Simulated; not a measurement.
## Na_Si in SiC (F-43m), charge +1

One charge state (+1) of a substitutional impurity in SiC (F-43m), run in a cell of 54 host atoms with 1 Si taken out and 1 Na put in.

Main program and level: unnamed code; plane-wave PAW DFT, r2SCAN; relaxation and single points of a defect supercell at fixed charge in a uniform background.

### 1. The starting structure

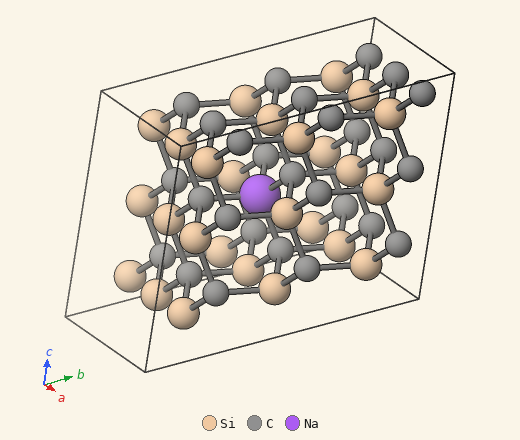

Start, viewed slightly off an axis; silicon light orange, carbon grey, sodium purple.

The cell holds 54 atoms: 26 Si, 27 C and 1 Na. Cell: a = 9.242 Å, b = 9.242 Å, c = 9.242 Å, α = 60.0°, β = 60.0°, γ = 60.0°. It derives from SiC (space group F-43m). Nearest the centre at fractional (0.333, 0.667, 0.667): Na35 at 0.00 Å, C30 at 1.89 Å, C34 at 1.89 Å, C36 at 1.89 Å, C18 at 1.89 Å, Si25 at 3.08 Å, Si23 at 3.08 Å, Si13 at 3.08 Å. The cell carries charge +1.

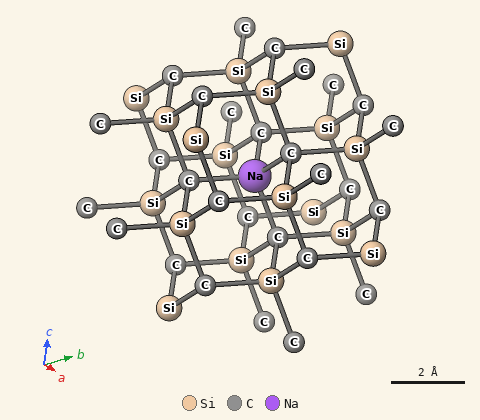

The atoms within 5 Å of the centre.

Coordinates:

```xyz
54
Lattice="0.0000 6.5349 6.5349 6.5349 0.0000 6.5349 6.5349 6.5349 0.0000" Properties=species:S:1:pos:R:3 pbc="T T T"
Si    0.0000    0.0000    0.0000
C     1.0891    1.0891    1.0891
Si    2.1783    2.1783    0.0000
C     3.2674    3.2674    1.0891
Si    4.3566    4.3566    0.0000
C     5.4457    5.4457    1.0891
Si    2.1783    0.0000    2.1783
C     3.2674    1.0891    3.2674
Si    4.3566    2.1783    2.1783
C     5.4457    3.2674    3.2674
Si    6.5349    4.3566    2.1783
C     7.6240    5.4457    3.2674
Si    4.3566    0.0000    4.3566
C     5.4457    1.0891    5.4457
Si    6.5349    2.1783    4.3566
C     7.6240    3.2674    5.4457
Si    8.7132    4.3566    4.3566
C     9.8023    5.4457    5.4457
Si    0.0000    2.1783    2.1783
C     1.0891    3.2674    3.2674
Si    2.1783    4.3566    2.1783
C     3.2674    5.4457    3.2674
Si    4.3566    6.5349    2.1783
C     5.4457    7.6240    3.2674
Si    2.1783    2.1783    4.3566
C     3.2674    3.2674    5.4457
Si    4.3566    4.3566    4.3566
C     5.4457    5.4457    5.4457
Si    6.5349    6.5349    4.3566
C     7.6240    7.6240    5.4457
Si    4.3566    2.1783    6.5349
C     5.4457    3.2674    7.6240
Si    6.5349    4.3566    6.5349
C     7.6240    5.4457    7.6240
Na    8.7132    6.5349    6.5349
C     9.8023    7.6240    7.6240
Si    0.0000    4.3566    4.3566
C     1.0891    5.4457    5.4457
Si    2.1783    6.5349    4.3566
C     3.2674    7.6240    5.4457
Si    4.3566    8.7132    4.3566
C     5.4457    9.8023    5.4457
Si    2.1783    4.3566    6.5349
C     3.2674    5.4457    7.6240
Si    4.3566    6.5349    6.5349
C     5.4457    7.6240    7.6240
Si    6.5349    8.7132    6.5349
C     7.6240    9.8023    7.6240
Si    4.3566    4.3566    8.7132
C     5.4457    5.4457    9.8023
Si    6.5349    6.5349    8.7132
C     7.6240    7.6240    9.8023
Si    8.7132    8.7132    8.7132
C     9.8023    9.8023    9.8023
```

Screening for the image-charge correction: ε∞ = 7.06, ε0 = 10.43, computed on the host (DFPT, PBEsol, on the r2SCAN cell), and a cell off the functional's own equilibrium shifts the ionic part.

The cell's shortest repeat is 9.2 Å.

Spin is on, and the cell's moment is fixed at 2 μB.

### 2. Geometry, r2SCAN

Random displacements of about 0.05 Å break the site symmetry at the start, so that the relaxation can reach a distorted minimum if there is one. Forces are taken on a 2×2×2 shifted mesh. The cell holds 1 electron fewer than the neutral one, with a uniform background that keeps it neutral on the whole. The moment is locked at 2 μB to get this spin state; other moments, where tried, are runs of their own.

Input file qp1_M2.relax/input.yaml:

```yaml
crystal:
  lattice:
    - [0.0, 2.17829624, 2.17829624]
    - [2.17829624, 0.0, 2.17829624]
    - [2.17829624, 2.17829624, 0.0]
  atoms:
    - { symbol: Si, position: [0.0, 0.0, 0.0] }
    - { symbol: C, position: [0.25, 0.25, 0.25] }
  supercell: [3, 3, 3]
  defects: [{ substitution: { at: 34, symbol: Na } }]
total_charge: 1
basis:
  ecutwfc: 500
  xc_grid: 2
hamiltonian:
  xc: r2scan
  pseudopotentials: { kind: paw, paw: { folder: soft_1 } }
kpoints:
  mp_grid: { grid: [2, 2, 2], shift: [0.5, 0.5, 0.5] }
magnetization:
  spin_polarized: true
  initial_magnetization: 2
  spin_locking: { lock_magnetization: hard }
scf:
  occupations: { method: fixed }
  max_iter: 80
output:
  forces: true
  charged_corrections: { epsilon: 7.06, static_epsilon: 10.43 }
relax:
  f_tol: 0.02
  max_steps: 80
  random_displacement: { amplitude: 0.05, seed: 7479 }
checkpoint:
  write: "../qp1_M2.relax.run"
  compress: false
  write_wavefunctions: true
  write_every: 100000
```

On the command line:

```
$ dft run input.yaml --threads 4 --pin off --max-ram 7536MiB --backend cpu --events-out ev --progress --plain --runs-dir out
```

Numbers of over 12 decimals in the logs are rounded to 6 here.

The program printed:

```text
[... repeated set-up lines and file paths are left out, and long positions are rounded to six places ...]
Warning: This run holds its total moment fixed (magnetization.spin_locking.lock_magnetization: hard) and mixes its density by anderson or broyden (scf.mixing.algorithm, typed or taken by auto). [...]
Engine: dft, aarch64-unknown-linux-gnu
Pseudopotentials: kind: paw
Pseudopotential: Si, paw, valence charge 4, recommended cutoff 500 eV (meta_gga), soft_1/Si.paw
Pseudopotential: C, paw, valence charge 4, recommended cutoff 500 eV (meta_gga), soft_1/C.paw
Pseudopotential: Na, paw, valence charge 9, recommended cutoff 500 eV (meta_gga), soft_1/Na.paw
Functional definition: r2SCAN
  parameter k0 = 0.174
  parameter k1 = 0.065
  parameter a1 = 4.9479
  exchange = r2scan_x(k0 = k0, k1 = k1, a1 = a1)
  correlation = r2scan_c
Crystal: 54 atoms, lattice volume = 558.142 Å³
Basis set: ecut = 500 eV, 14163 PW (Γ), exchange–correlation on 144×144×144 points (8 copies of the dense FFT grid, shifted against one another)
Bands: 165, of which v1, the nominal top of the filled ones, is band 110 counted from 1 (109 counted from 0)
Symmetry: 1 space group operations
k-points: 4 of 8 (time reversal used)
Non-local potential: Si, projectors of the file, l = 0: 2, l = 1: 2, l = 2: 1
Non-local potential: C, projectors of the file, l = 0: 2, l = 1: 2, l = 2: 1
Non-local potential: Na, projectors of the file, l = 0: 3, l = 1: 2, l = 2: 1
PAW form: soft (Blöchl's): semilocal exchange-correlation on the pseudo side does not see the compensation charge
PAW frozen core: Si, regenerated for the run's functional (the file was generated under x = pbe(κ = 0.804, μ = 0.219515), c = pbe(β = 0.066725))
PAW frozen core: C, regenerated for the run's functional (the file was generated under x = pbe(κ = 0.804, μ = 0.219515), c = pbe(β = 0.066725))
PAW frozen core: Na, regenerated for the run's functional (the file was generated under x = pbe(κ = 0.804, μ = 0.219515), c = pbe(β = 0.066725))
PAW one-centre angular grid: Si, 302 points (default); XC on 160 Gauss nodes
PAW one-centre angular grid: C, 302 points (default); XC on 219 of its mesh's 2255 points in the sphere
PAW one-centre angular grid: Na, 302 points (default); XC on 317 of its mesh's 2451 points in the sphere
Initial density: superposition of atomic densities (chi_scale 0.1, normalization cell, long waves kept (reshape's long-wave potential 0.17 eV rms))
Starting moments: Σ|m| = 2 μB on 54 of 54 sites
Initial wavefunctions: pseudopotential atomic-orbital guess
Functional: x = r2scan, c = r2scan; τ floored in thin density (d = 2e-4 eV/Å³)
SCF iter   1: F=—  HF=-24950.558145 eV  |F-HF|=—  |Δ(HF+E_count)|=         —  Δρ=7.39e-2 (↑7.39e-2 ↓7.07e-2)  dr2=1.64e2  dr2_τ=3.60e0  dr2_m=4.46e-2  M=2.000 μB ∫|m|=2.000 μB  β_m=1.20  ethr=3.10e-3  ⟨swp⟩=5.0  Hψ=4524  notcnv=0  defer=412
preconditioner: auto → Resta (q_TF=auto, 2.336 Å⁻¹)  ε∞=3.9  [insulator: Δε(μ)=0.049 eV  Ē_g=13.444 eV  n_scr=112 (ndim 8)  ℏωp=22.9 eV  f_vac=0.000  ε∞_Penn≈3.9]
spin=Collinear: Resta preconditioning applied to the charge; magnetization (m = ρ↑ − ρ↓) channel mixes plain (no charge-response kernel on spin).
SCF iter   2: F=—  HF=-24920.778045 eV  |F-HF|=—  |Δ(HF+E_count)|=    2.98e1  Δρ=4.41e-2 (↑4.24e-2 ↓4.41e-2)  dr2=4.90e1  dr2_τ=3.11e-1  dr2_m=1.83e-1  M=2.000 μB ∫|m|=2.312 μB  β_m=1.20  ethr=3.10e-3  ⟨swp⟩=3.0  Hψ=2315  notcnv=0  defer=419  κ⁻¹=1.0e0(r=1)
SCF iter   3: F=—  HF=-24912.543728 eV  |F-HF|=—  |Δ(HF+E_count)|=    8.23e0  Δρ=2.13e-2 (↑2.10e-2 ↓2.13e-2)  dr2=1.00e1  dr2_τ=1.18e-1  dr2_m=2.18e-2  M=2.000 μB ∫|m|=3.275 μB  β_m=1.20  ethr=3.10e-3  ⟨swp⟩=3.1  Hψ=2118  notcnv=0  defer=421  κ⁻¹=2.4e-1(r=2)
SCF iter   4: F=—  HF=-24912.143738 eV  |F-HF|=—  |Δ(HF+E_count)|=   4.00e-1  Δρ=1.17e-2 (↑1.17e-2 ↓1.14e-2)  dr2=1.82e0  dr2_τ=1.65e-2  dr2_m=1.89e-2  M=2.000 μB ∫|m|=3.750 μB  β_m=1.20  ethr=3.10e-3  ⟨swp⟩=2.5  Hψ=1878  notcnv=0  defer=419  κ⁻¹=1.6e-2(r=3)
SCF iter   5: F=—  HF=-24912.437112 eV  |F-HF|=—  |Δ(HF+E_count)|=   2.93e-1  Δρ=7.01e-3 (↑7.01e-3 ↓7.00e-3)  dr2=6.59e-1  dr2_τ=3.87e-3  dr2_m=8.18e-4  M=2.000 μB ∫|m|=3.545 μB  β_m=1.20  ethr=8.27e-4  ⟨swp⟩=2.5  Hψ=1178  notcnv=0  defer=422  κ⁻¹=2.8e-3(r=4)
SCF iter   6: F=—  HF=-24912.536850 eV  |F-HF|=—  |Δ(HF+E_count)|=   9.97e-2  Δρ=1.96e-3 (↑1.96e-3 ↓1.94e-3)  dr2=6.34e-2  dr2_τ=8.62e-4  dr2_m=1.46e-3  M=2.000 μB ∫|m|=3.375 μB  β_m=1.20  ethr=3.00e-4  ⟨swp⟩=2.8  Hψ=1724  notcnv=0  defer=422  κ⁻¹=6.9e-4(r=5)
SCF iter   7: F=—  HF=-24912.551868 eV  |F-HF|=—  |Δ(HF+E_count)|=   1.50e-2  Δρ=8.80e-4 (↑8.67e-4 ↓8.80e-4)  dr2=1.39e-2  dr2_τ=1.22e-4  dr2_m=6.05e-4  M=2.000 μB ∫|m|=3.384 μB  β_m=1.20  ethr=2.88e-5  ⟨swp⟩=3.0  Hψ=1725  notcnv=0  defer=424  κ⁻¹=9.2e-5(r=6)
SCF iter   8: F=—  HF=-24912.554797 eV  |F-HF|=—  |Δ(HF+E_count)|=   2.93e-3  Δρ=4.79e-4 (↑4.79e-4 ↓4.58e-4)  dr2=2.96e-3  dr2_τ=2.44e-5  dr2_m=3.39e-5  M=2.000 μB ∫|m|=3.428 μB  β_m=1.20  ethr=6.32e-6  ⟨swp⟩=2.8  Hψ=1717  notcnv=0  defer=424  κ⁻¹=1.7e-5(r=7)
SCF iter   9: F=—  HF=-24912.555439 eV  |F-HF|=—  |Δ(HF+E_count)|=   6.42e-4  Δρ=2.89e-4 (↑2.89e-4 ↓2.67e-4)  dr2=9.45e-4  dr2_τ=6.38e-6  dr2_m=1.66e-5  M=2.000 μB ∫|m|=3.436 μB  β_m=1.20  ethr=1.35e-6  ⟨swp⟩=2.2  Hψ=1866  notcnv=0  defer=424  κ⁻¹=4.7e-6(r=8)
SCF iter  10: F=—  HF=-24912.555713 eV  |F-HF|=—  |Δ(HF+E_count)|=   2.73e-4  Δρ=1.71e-4 (↑1.71e-4 ↓1.51e-4)  dr2=3.27e-4  dr2_τ=2.26e-6  dr2_m=7.11e-6  M=2.000 μB ∫|m|=3.436 μB  β_m=1.20  ethr=4.30e-7  ⟨swp⟩=2.4  Hψ=1637  notcnv=0  defer=424  κ⁻¹=5.3e-6(r=8)
SCF iter  11: F=—  HF=-24912.555811 eV  |F-HF|=—  |Δ(HF+E_count)|=   9.83e-5  Δρ=8.62e-5 (↑8.62e-5 ↓6.74e-5)  dr2=7.30e-5  dr2_τ=3.30e-7  dr2_m=2.13e-6  M=2.000 μB ∫|m|=3.434 μB  β_m=1.20  ethr=1.48e-7  ⟨swp⟩=2.0  Hψ=1760  notcnv=0  defer=424  κ⁻¹=2.6e-6(r=8)
SCF iter  12: F=—  HF=-24912.555820 eV  |F-HF|=—  |Δ(HF+E_count)|=   9.25e-6  Δρ=6.06e-5 (↑6.06e-5 ↓4.64e-5)  dr2=3.44e-5  dr2_τ=1.25e-7  dr2_m=7.19e-7  M=2.000 μB ∫|m|=3.435 μB  β_m=1.20  ethr=3.32e-8  ⟨swp⟩=2.4  Hψ=1677  notcnv=0  defer=424  κ⁻¹=8.8e-6(r=8)
SCF iter  13: F=—  HF=-24912.555825 eV  |F-HF|=—  |Δ(HF+E_count)|=   4.57e-6  Δρ=2.49e-5 (↑2.49e-5 ↓1.87e-5)  dr2=5.70e-6  dr2_τ=3.48e-8  dr2_m=2.99e-7  M=2.000 μB ∫|m|=3.436 μB  β_m=1.20  ethr=4.55e-9  ⟨swp⟩=3.0  Hψ=4274  notcnv=0  κ⁻¹=3.3e-6(r=8)
SCF iter  14: F=-24912.555827 eV  HF=-24912.555827 eV  |F-HF|=2.22e-7  |Δ(HF+E_count)|=   2.21e-6  Δρ=1.34e-5 (↑1.34e-5 ↓9.25e-6)  dr2=1.76e-6  dr2_τ=1.36e-8  dr2_m=1.22e-7  M=2.000 μB ∫|m|=3.437 μB  ethr=2.59e-9  ⟨swp⟩=4.0  Hψ=3367  notcnv=0
[...]
relax step   7: F+E_penalty+E_count = -24918.14228502 eV  Δ(F+E_penalty+E_count) = -1.726e-4 eV  max|allowed force component| = 8.639e-3 eV/Å  Δτ_max = 0.0037 Å  (6 SCF iters, accepted)
SCF iter   1: F=—  HF=-24918.142389 eV  |F-HF|=—  |Δ(HF+E_count)|=         —  Δρ=8.73e-5 (↑8.15e-5 ↓8.73e-5)  dr2=1.05e-4  dr2_τ=6.00e-5  dr2_m=6.42e-6  M=2.000 μB ∫|m|=3.452 μB  β_m=1.20  ethr=5.32e-7  ⟨swp⟩=4.0  Hψ=2616  notcnv=0  defer=424
SCF iter   2: F=—  HF=-24918.142576 eV  |F-HF|=—  |Δ(HF+E_count)|=   1.87e-4  Δρ=5.63e-5 (↑5.63e-5 ↓5.60e-5)  dr2=5.01e-5  dr2_τ=7.06e-7  dr2_m=1.37e-7  M=2.000 μB ∫|m|=3.452 μB  β_m=1.20  ethr=4.76e-8  ⟨swp⟩=2.0  Hψ=2275  notcnv=0  defer=417  κ⁻¹=1.0e0(r=1)
SCF iter   3: F=—  HF=-24918.142336 eV  |F-HF|=—  |Δ(HF+E_count)|=   2.40e-4  Δρ=3.15e-5 (↑3.15e-5 ↓3.14e-5)  dr2=1.42e-5  dr2_τ=1.96e-7  dr2_m=4.10e-8  M=2.000 μB ∫|m|=3.452 μB  β_m=1.20  ethr=2.28e-8  ⟨swp⟩=2.0  Hψ=1779  notcnv=0  defer=401  κ⁻¹=1.4e-1(r=2)
SCF iter   4: F=—  HF=-24918.142334 eV  |F-HF|=—  |Δ(HF+E_count)|=   1.68e-6  Δρ=9.75e-6 (↑9.75e-6 ↓9.60e-6)  dr2=1.47e-6  dr2_τ=1.18e-8  dr2_m=1.52e-8  M=2.000 μB ∫|m|=3.452 μB  β_m=1.20  ethr=6.46e-9  ⟨swp⟩=2.0  Hψ=1801  notcnv=0  defer=401  κ⁻¹=8.6e-3(r=3)
SCF iter   5: F=—  HF=-24918.142334 eV  |F-HF|=—  |Δ(HF+E_count)|=   5.88e-8  Δρ=3.82e-6 (↑3.69e-6 ↓3.82e-6)  dr2=1.80e-7  dr2_τ=1.69e-9  dr2_m=5.78e-9  M=2.000 μB ∫|m|=3.452 μB  β_m=1.20  ethr=6.68e-10  ⟨swp⟩=2.0  Hψ=1802  notcnv=0  defer=401  κ⁻¹=2.3e-3(r=4)
SCF iter   6: F=-24918.142334 eV  HF=-24918.142334 eV  |F-HF|=2.46e-8  |Δ(HF+E_count)|=   6.07e-8  Δρ=2.19e-6 (↑2.07e-6 ↓2.19e-6)  dr2=4.97e-8  dr2_τ=8.09e-10  dr2_m=7.98e-10  M=2.000 μB ∫|m|=3.452 μB  ethr=4.55e-11  ⟨swp⟩=4.0  Hψ=3329  notcnv=0
SCF 8 converged in 6 iterations: F = -24918.142334 eV  dr2 = 4.97e-8
relax step   8: F+E_penalty+E_count = -24918.14233416 eV  Δ(F+E_penalty+E_count) = -4.914e-5 eV  max|allowed force component| = 2.756e-3 eV/Å  Δτ_max = 0.0037 Å  (6 SCF iters, accepted)
NSCF: frozen V_eff on 4 k-points
the band table was solved once a step of the walk had ended and its energy, with any forces and stress, was formed, with the checks that follow a solve (7838 applications of the Hamiltonian). They found nothing against the state; [...]
iter 1 solved again at ethr=2.26e-11 eV; its pass at ethr=3.10e-3 eV (dr2=4.97e-8 eV) is discarded
SCF iter   1: F=—  HF=-24918.142334 eV  |F-HF|=—  |Δ(HF+E_count)|=         —  Δρ=2.19e-6 (↑2.07e-6 ↓2.19e-6)  dr2=4.97e-8  dr2_τ=8.09e-10  dr2_m=7.95e-10  M=2.000 μB ∫|m|=3.452 μB  β_m=1.20  ethr=2.26e-11  ⟨swp⟩=1.0  Hψ=3672  notcnv=0
SCF iter   2: F=-24918.142334 eV  HF=-24918.142334 eV  |F-HF|=1.50e-8  |Δ(HF+E_count)|=   1.43e-8  Δρ=1.58e-6 (↑1.54e-6 ↓1.58e-6)  dr2=2.72e-8  dr2_τ=4.21e-10  dr2_m=4.86e-11  M=2.000 μB ∫|m|=3.452 μB  ethr=2.26e-11  ⟨swp⟩=3.0  Hψ=2993  notcnv=0
SCF 9 converged in 2 iterations: F = -24918.142334 eV  dr2 = 2.72e-8
NSCF: frozen V_eff on 4 k-points
the band table was solved once a step of the walk had ended and its energy, with any forces and stress, was formed, with the checks that follow a solve (4902 applications of the Hamiltonian). They found nothing against the state; [...]
SCF converged after 2 iterations
Stability not checked: this state was not tested for a lower state beside it, because the mixer in use, unlike msr1, does not test its closes by its own steps (another_mixer; see scf.mixing.algorithm and scf.lower_state_search)
Magnetization: 2.0000 μB (111.0000 up, 109.0000 down)
Absolute magnetization: 3.4637 μB (∫|ρ↑−ρ↓|, with the PAW one-centre terms)
Spin contamination: 0.5167 ħ² per cell (⟨S²⟩ above its minimum at these occupations)
Per-site moments (μB) at R_I (Å): [(-0.000227758, 0.777537), (0.0022974, 0.775758), (-0.000247525, 0.777604), [... 51 left out ...]
Free energy (F): -24918.142334 eV
Harris-Foulkes:  -24918.142334 eV  (|F-HF|=1.50e-8)
Internal energy: -24918.142334 eV  (E = F + TS)
E sigma→0 (E₀):  -24918.142334 eV
Fermi energy:    9.402741 (↑ 9.402741, ↓ 9.015065) eV
--- Per-component energies (eV) ---
  E_band       = 477.850968
  E_kinetic    = 3673.049179
  E_local      = -3997.152560  (includes V_loc(G=0)·N_el)
  E_nonlocal   = 1451.582724
  E_hartree    = 1366.439779
  E_xc         = -2711.622039
  E_vxc        = -3167.529952  (∫ρ·V_xc dr)
  E_paw        = -16517.889846  (= ΣΔE_a)
  E_vpaw       = -364.137521  (= ΣTr[D̂ρ^β])
  E_aug_tail   = 0.000365  (compensation charges beyond the density's cutoff)
  E_vtau       = 149.159440  (kinetic-family band-sum trace: ∫τ·v_τ [+ j·A + Jᵃ·Aᵃ] dr)
  E_ewald      = -8179.867514
  E_core_change = -2.682423  (= ΣΔE_core)
  E_smearing   = -0.000000  (= −TS)
  E_closure    = 0.000000  (closes the sum)
  E_deformation_potential = 18.038294  (in the stress; not in F)
  Σ components = -24918.142334   (vs F -24918.142334, Δ=0.00e0)
--- Forces (eV/Å), atoms counted from 1 ---
  atom   1  Si    -0.00053835     0.00038571    -0.00073003
  atom   2  C     -0.00012399     0.00013470     0.00041690
  [... 2 atoms left out ...]
  atom   5  Si     0.00022801     0.00014806    -0.00131981
  [... 7 atoms left out ...]
  atom  13  Si    -0.00081918    -0.00134174     0.00021892
  [... 4 atoms left out ...]
  atom  18  C      0.00059622     0.00098677    -0.00082506
  [... 4 atoms left out ...]
  atom  23  Si    -0.00187920     0.00014333    -0.00126246
  [... 6 atoms left out ...]
  atom  30  C      0.00092534    -0.00021116    -0.00215588
  atom  31  Si    -0.00023910    -0.00007031     0.00059465
  [... 2 atoms left out ...]
  atom  34  C      0.00109086    -0.00138250     0.00054273
  atom  35  Na    -0.00050320     0.00120452    -0.00016239
  atom  36  C      0.00134075    -0.00088296     0.00006732
  [... 16 atoms left out ...]
  atom  53  Si     0.00066685     0.00011160     0.00069128
  [... 1 atom left out ...]
  max |Σ_I F_I| component: 7.95e-3 eV/Å
--- Charged-cell corrections in eV (Makov–Payne, q = +1.000 e, ε = 10.430) ---
  F (periodic)     = -24918.142334  (uncorrected; the corrections below are reported, never added to it)
  E_corr1          = +0.242156  (monopole, q²α_M/2εL)
  F Makov-Payne    = -24917.900178  (F + E_corr1; no measured alignment; for a localised charge, not one spread in a band: unchecked)
  no potential alignment in this run, which stands beside a crystal: run the host's input off dft write-host-input, and read the two finished runs by dft place-levels (neither reads a slab, a wire or a sheet, whose cell leaves a vacuum)
--- Band table (eV; the first three rows and the last of 8) ---
  k-point 0 ↑: bands = ["-43.8366", "-14.3510", "-14.3500", "-14.3251", [... 157 left out ...] "18.1440", "18.2046", "18.2185", "18.5325"]
  k-point 1 ↑: bands = ["-43.8366", "-14.3510", "-14.3500", "-14.3251", [... 157 left out ...] "17.9703", "18.0004", "18.0133", "18.1858"]
  [... further k-points left out ...]
--- Relaxed structure (8 steps of the walk, 8 accepted, 0 SCFs on fresh bases) ---
  F+E_penalty+E_count = -24918.14233416 eV   max|allowed force component| = 2.756e-3 eV/Å
  atoms:
    - { symbol: Si, position: [-0.000501, 0.000648, -0.000386] }
    - { symbol: C, position: [0.083131, 0.083711, 0.082809] }
    [... 2 atoms left out ...]
    - { symbol: Si, position: [-0.000991, 0.004995, 0.664217] }
    [... 7 atoms left out ...]
    - { symbol: Si, position: [-0.002432, 0.666176, 0.003962] }
    [... 4 atoms left out ...]
    - { symbol: C, position: [0.042510, 0.764540, 0.762741] }
    [... 4 atoms left out ...]
    - { symbol: Si, position: [0.330974, 0.004934, 0.664073] }
    [... 6 atoms left out ...]
    - { symbol: C, position: [0.431906, 0.370415, 0.764966] }
    - { symbol: Si, position: [0.331712, 0.666344, 0.003772] }
    [... 2 atoms left out ...]
    - { symbol: C, position: [0.429653, 0.764502, 0.375645] }
    - { symbol: Na, position: [0.334144, 0.663367, 0.667299] }
    - { symbol: C, position: [0.429504, 0.764621, 0.762590] }
    [... 16 atoms left out ...]
    - { symbol: Si, position: [0.670679, 0.666339, 0.664807] }
    [... 1 atom left out ...]
```

Run time: 6.6 min. Hardware: 4 threads of Arm Neoverse V2, shared host; peak memory 3.3 GiB; 25 min of CPU time.

(Continued in part 2 of 2.)

[Logs are printed without paths, hosts, clocks, repeated set-up lines and the standing remarks that a program may print on its own settings, such as how far it seeks lower states.]

[Hosts, paths, dates, database ids (printed as entryN), source tags and the programs' standing remarks are cut or masked in the printed files.]

[A defect's name tells the site on which it was built; relaxed atoms can leave that site.]

[For some hosts the program warned that the k-mesh of the response run may be too coarse for force constants and the static dielectric constant; such warnings are not shown here.]
